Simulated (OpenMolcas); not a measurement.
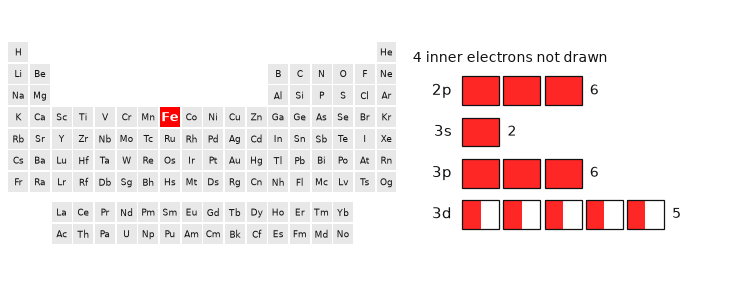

Left, the place of iron in the periodic table; right, the outer shells of the leading configuration of the lowest level: a box for each of the 2l + 1 orbitals, shaded by the share of the shell that is filled, with the electron count at the right.

**Multiconfigurational calculation for Fe³⁺**

Fe³⁺, among 2 point charges of −2.5 e at 2.09 Å, linear (D∞h), whose field is part of the energies. Computed at this level: state-averaged SS-CASPT2, IPEA shift 0.25, imaginary shift 0.1 hartree, closed shells 3s 3p correlated, active space 5 electrons in the shell 3d, basis ANO-RCC-VDZP, DKH2 scalar Hamiltonian, spin-orbit coupling by RASSI with atomic mean-field integrals (OpenMolcas).

**Input**
```
&GATEWAY
Coord
1

Fe 0.0 0.0 0.0
Basis=ANO-RCC-VDZP
Group=XYZ
NoMove
AngMom=0.0 0.0 0.0
AMFI
XField
1 Angstrom 0
0.000000 0.000000 2.090000 -2.500000
&SEWARD
&RASSCF
FileOrb=start.orb
Symmetry=1
Spin=6
nActEl=5 0 0
Inactive=3 6
Ras2=5 0
CIRoot=1 1 1
SDav=1
CIMx=300
Iter=120 100
PrWF=0.3
OrbListing=Nothing
MaxOrb=0
>>> COPY $Project.JobIph JOB001
&RASSCF
FileOrb=start.orb
Symmetry=1
Spin=4
nActEl=5 0 0
Inactive=3 6
Ras2=5 0
CIRoot=24 24 1
SDav=24
CIMx=300
Iter=120 100
PrWF=0.3
OrbListing=Nothing
MaxOrb=0
>>> COPY $Project.JobIph JOB002
&RASSCF
FileOrb=start.orb
Symmetry=1
Spin=2
nActEl=5 0 0
Inactive=3 6
Ras2=5 0
CIRoot=75 75 1
SDav=75
CIMx=300
Iter=120 100
PrWF=0.3
OrbListing=Nothing
MaxOrb=0
>>> COPY $Project.JobIph JOB003
&RASSI
NrOfJobIphs=3 1 24 75
1
1 2 3 4 5 6 7 8 9 10 11 12 13 14 15 16 17 18 19 20 21 22 23 24
1 2 3 4 5 6 7 8 9 10 11 12 13 14 15 16 17 18 19 20 21 22 23 24 25 26 27
28 29 30 31 32 33 34 35 36 37 38 39 40 41 42 43 44 45 46 47 48 49 50 51
52 53 54 55 56 57 58 59 60 61 62 63 64 65 66 67 68 69 70 71 72 73 74 75
IphNames
JOB001
JOB002
JOB003
EJob
SpinOrbit
DIPRint=1.0
SOCoupling=1000.0
Subsets=2
Property=9
'ANGMOM' 1 'ANGMOM' 2 'ANGMOM' 3 'MLTPL  1' 1 'MLTPL  1' 2 'MLTPL  1' 3
'AMFI' 1 'AMFI' 2 'AMFI' 3
SOProperty=3
'ANGMOM' 1 'ANGMOM' 2 'ANGMOM' 3
>>> COPY JOB001 $Project.JobIph
&CASPT2
Multistate=1 1
Frozen=2 3
IPEA=0.25
Imaginary=0.1
MaxIter=60
WThr=0.0 0.3 0.05
PrWF=0.5
NoMix
>>> COPY JOB002 $Project.JobIph
&CASPT2
Multistate=24 1 2 3 4 5 6 7 8 9 10 11 12 13 14 15 16 17 18 19 20 21 22
23 24
NoMult
Frozen=2 3
IPEA=0.25
Imaginary=0.1
MaxIter=60
WThr=0.0 0.3 0.05
PrWF=0.5
NoMix
>>> COPY JOB003 $Project.JobIph
&CASPT2
Multistate=75 1 2 3 4 5 6 7 8 9 10 11 12 13 14 15 16 17 18 19 20 21 22
23 24 25 26 27 28 29 30 31 32 33 34 35 36 37 38 39 40 41 42 43 44 45 46
47 48 49 50 51 52 53 54 55 56 57 58 59 60 61 62 63 64 65 66 67 68 69 70
71 72 73 74 75
NoMult
Frozen=2 3
IPEA=0.25
Imaginary=0.1
MaxIter=60
WThr=0.0 0.3 0.05
PrWF=0.5
NoMix
```

The file start.orb holds starting orbitals from an earlier step. A driver script formed the levels outside the program, from RASSI's spin-orbit matrix and the CASPT2 energies (for multi-state variants, the effective Hamiltonian), averaged over the components of each term or state. The log and the time are those of the CASPT2 step.

**Log (extracts)**
```
--- CASPT2 ---
Orbital specifications:
      -----------------------

      Symmetry species                           1   2
                                                ag  au
      Frozen orbitals                            2   3
      Inactive orbitals                          1   3
      Active orbitals                            5   0
      Secondary orbitals                         7  13
      Deleted orbitals                           0   0
      Number of basis functions                 15  19
Type of calculation                        SS-CASPT2
      Fock operator                              state-specific
      IPEA shift                                 0.25
      Real shift                                 0.00
      Imaginary shift                            0.10
      The input orbitals will be transformed to quasi-canonical
Reference energy:       -1273.2844744823
      E2 (Non-variational):      -0.2631751928
      Shift correction:          -0.0000763064
      E2 (Variational):          -0.2632514992
      Total energy:           -1273.5477259814
      Residual norm:              0.0000000593
      Reference weight:           0.96127
      Contributions to the CASPT2 correlation energy
      Active & Virtual Only:         -0.0517932269
      One Inactive Excited:          -0.1355831284
      Two Inactive Excited:          -0.0757988376
::    CASPT2 Root  1     Total energy:  -1273.54772598
--- CASPT2 ---
Orbital specifications:
      -----------------------

      Symmetry species                           1   2
                                                ag  au
      Frozen orbitals                            2   3
      Inactive orbitals                          1   3
      Active orbitals                            5   0
      Secondary orbitals                         7  13
      Deleted orbitals                           0   0
      Number of basis functions                 15  19
Type of calculation                        SS-CASPT2
      Fock operator                              state-specific
      IPEA shift                                 0.25
      Real shift                                 0.00
      Imaginary shift                            0.10
      The input orbitals will be transformed to quasi-canonical
Reference energy:       -1273.1278101992
      E2 (Non-variational):      -0.2761652535
      Shift correction:          -0.0000878876
      E2 (Variational):          -0.2762531411
      Total energy:           -1273.4040633403
      Residual norm:              0.0000002405
      Reference weight:           0.95833
      Contributions to the CASPT2 correlation energy
      Active & Virtual Only:         -0.0569471797
      One Inactive Excited:          -0.1426948161
      Two Inactive Excited:          -0.0765232578
Reference energy:       -1273.1278101992
      E2 (Non-variational):      -0.2761428299
      Shift correction:          -0.0000878863
      E2 (Variational):          -0.2762307162
      Total energy:           -1273.4040409154
      Residual norm:              0.0000002353
      Reference weight:           0.95833
      Contributions to the CASPT2 correlation energy
      Active & Virtual Only:         -0.0569519836
      One Inactive Excited:          -0.1426675591
      Two Inactive Excited:          -0.0765232871
::    CASPT2 Root  1     Total energy:  -1273.40406334
::    CASPT2 Root  2     Total energy:  -1273.40404092
::    CASPT2 Root  3     Total energy:  -1273.40405423
::    CASPT2 Root  4     Total energy:  -1273.40405424
::    CASPT2 Root  5     Total energy:  -1273.39336303
::    CASPT2 Root  6     Total energy:  -1273.39336304
::    CASPT2 Root  7     Total energy:  -1273.39356007
::    CASPT2 Root  8     Total energy:  -1273.39356021
::    CASPT2 Root  9     Total energy:  -1273.38784388
::    CASPT2 Root 10     Total energy:  -1273.39815609
::    CASPT2 Root 11     Total energy:  -1273.39815609
::    CASPT2 Root 12     Total energy:  -1273.37886722
::    CASPT2 Root 13     Total energy:  -1273.36861138
::    CASPT2 Root 14     Total energy:  -1273.36863079
::    CASPT2 Root 15     Total energy:  -1273.36152103
::    CASPT2 Root 16     Total energy:  -1273.34088137
::    CASPT2 Root 17     Total energy:  -1273.34088137
::    CASPT2 Root 18     Total energy:  -1273.28906100
::    CASPT2 Root 19     Total energy:  -1273.27560146
::    CASPT2 Root 20     Total energy:  -1273.27560146
::    CASPT2 Root 21     Total energy:  -1273.27611844
::    CASPT2 Root 22     Total energy:  -1273.27611844
::    CASPT2 Root 23     Total energy:  -1273.25516367
::    CASPT2 Root 24     Total energy:  -1273.25515817
--- CASPT2 ---
Orbital specifications:
      -----------------------

      Symmetry species                           1   2
                                                ag  au
      Frozen orbitals                            2   3
      Inactive orbitals                          1   3
      Active orbitals                            5   0
      Secondary orbitals                         7  13
      Deleted orbitals                           0   0
      Number of basis functions                 15  19
Type of calculation                        SS-CASPT2
      Fock operator                              state-specific
      IPEA shift                                 0.25
      Real shift                                 0.00
      Imaginary shift                            0.10
      The input orbitals will be transformed to quasi-canonical
Reference energy:       -1273.0508557034
      E2 (Non-variational):      -0.2758321379
      Shift correction:          -0.0001085930
      E2 (Variational):          -0.2759407309
      Total energy:           -1273.3267964343
      Residual norm:              0.0000001980
      Reference weight:           0.95738
      Contributions to the CASPT2 correlation energy
      Active & Virtual Only:         -0.0542910357
      One Inactive Excited:          -0.1524948345
      Two Inactive Excited:          -0.0690462676
Reference energy:       -1273.0506350381
      E2 (Non-variational):      -0.2762302588
      Shift correction:          -0.0000907369
      E2 (Variational):          -0.2763209957
      Total energy:           -1273.3269560338
      Residual norm:              0.0000001924
      Reference weight:           0.95807
      Contributions to the CASPT2 correlation energy
      Active & Virtual Only:         -0.0544554584
      One Inactive Excited:          -0.1516366330
      Two Inactive Excited:          -0.0701381675
::    CASPT2 Root  1     Total energy:  -1273.32679643
::    CASPT2 Root  2     Total energy:  -1273.32695603
::    CASPT2 Root  3     Total energy:  -1273.32695536
::    CASPT2 Root  4     Total energy:  -1273.32665579
::    CASPT2 Root  5     Total energy:  -1273.32665579
::    CASPT2 Root  6     Total energy:  -1273.32501822
::    CASPT2 Root  7     Total energy:  -1273.32501230
::    CASPT2 Root  8     Total energy:  -1273.32489841
::    CASPT2 Root  9     Total energy:  -1273.32488778
::    CASPT2 Root 10     Total energy:  -1273.32223732
::    CASPT2 Root 11     Total energy:  -1273.32223736
::    CASPT2 Root 12     Total energy:  -1273.32038404
::    CASPT2 Root 13     Total energy:  -1273.32038404
::    CASPT2 Root 14     Total energy:  -1273.31751940
::    CASPT2 Root 15     Total energy:  -1273.31748468
::    CASPT2 Root 16     Total energy:  -1273.31696043
::    CASPT2 Root 17     Total energy:  -1273.31696043
::    CASPT2 Root 18     Total energy:  -1273.31050011
::    CASPT2 Root 19     Total energy:  -1273.31049894
::    CASPT2 Root 20     Total energy:  -1273.31465487
::    CASPT2 Root 21     Total energy:  -1273.30779911
::    CASPT2 Root 22     Total energy:  -1273.30460555
::    CASPT2 Root 23     Total energy:  -1273.30460555
::    CASPT2 Root 24     Total energy:  -1273.30301315
::    CASPT2 Root 25     Total energy:  -1273.30299078
::    CASPT2 Root 26     Total energy:  -1273.29711431
::    CASPT2 Root 27     Total energy:  -1273.29711571
::    CASPT2 Root 28     Total energy:  -1273.29803085
::    CASPT2 Root 29     Total energy:  -1273.29803092
::    CASPT2 Root 30     Total energy:  -1273.29182544
```

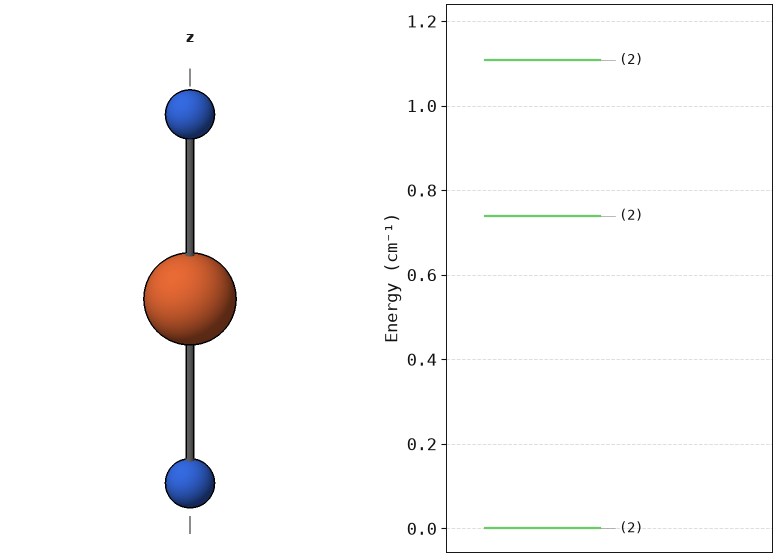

Fe³⁺ (3d⁵) among 2 point charges of −2.5 e at 2.09 Å, arranged as: linear (D∞h), with its levels. Labels give the representation in O, Td, D4 or D3 as the site allows (double group for half-integer spin) where it could be assigned and, in brackets, the degeneracy; spin-free states, where drawn, share the zero of the spin-orbit levels. The ground level is a Kramers doublet, 100 % from states of spin multiplicity 6. Its principal g values are 0.00, 0.00 and 10.01, easy-axis. The next level lies at 0.74 cm⁻¹.

**Results in brief**

- outcome: converged
- energy of the lowest spin-free term: −1273.54773 hartree
- energy of the lowest spin-orbit level: −1273.54788 hartree
- CASPT2 correlation energy: −0.2633 hartree
- largest spread among components of a term: 35.8 cm⁻¹
- lowest reference weight: 0.950
- hardware: 1 CPU thread, shared host
- wall time: 16 s

**Notes**

To bear in mind: point charges lack covalency, field too small at true ligand charges; small active space favours high spin, ground spin may be wrong.
